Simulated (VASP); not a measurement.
# HfSiO₄: electron bands, by element

Hafnon (HfSiO₄) (space group I4₁/amd, No. 141), a = 6.506 Å and c = 5.919 Å. Computed with LDA in VASP (5 × 5 × 5 k-points). The size of the dots shows how much of each state lies on each element, as shares of the weight projected on atoms.

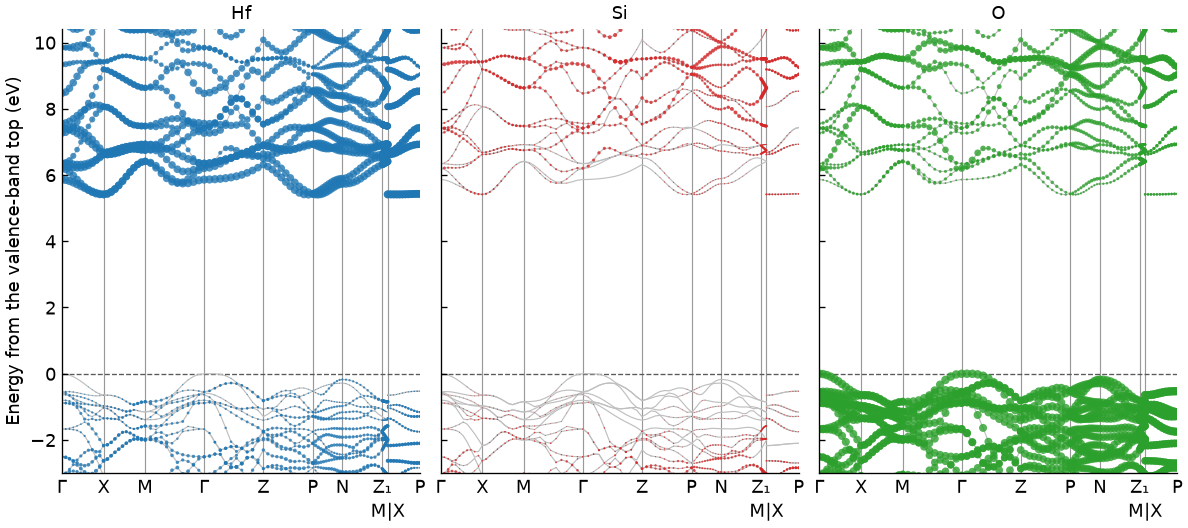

At the valence-band top, at Γ, nearly all of the weight lies on O. At the conduction-band bottom, between P and Z (about 9 % of the way from P), 89 % of the weight lies on Hf, 8 % on O and 3 % on Si. Along this path the valence-band top lies at Γ and the conduction-band bottom between P and Z (about 9 % of the way from P). The gap between them is 5.41 eV and indirect; the smallest vertical gap is 5.82 eV, between P and N (about 36 % of the way from P). Another minimum, between P and N (about 18 % of the way from P), lies only 1 meV higher. Gaps from LDA tend to fall short of measured ones, often by a third or more. The run leaves out spin–orbit coupling, which for Hf splits and shifts bands noticeably.

Measured cost: 1.8 min on 8 MPI ranks of Intel Xeon Platinum 8259CL at 2.50GHz (Skylake/Cascade Lake), shared host (VASP, SCF and bands, LDA, HfSiO4, 12 atoms, k-mesh 5×5×5, cutoff 520 eV).
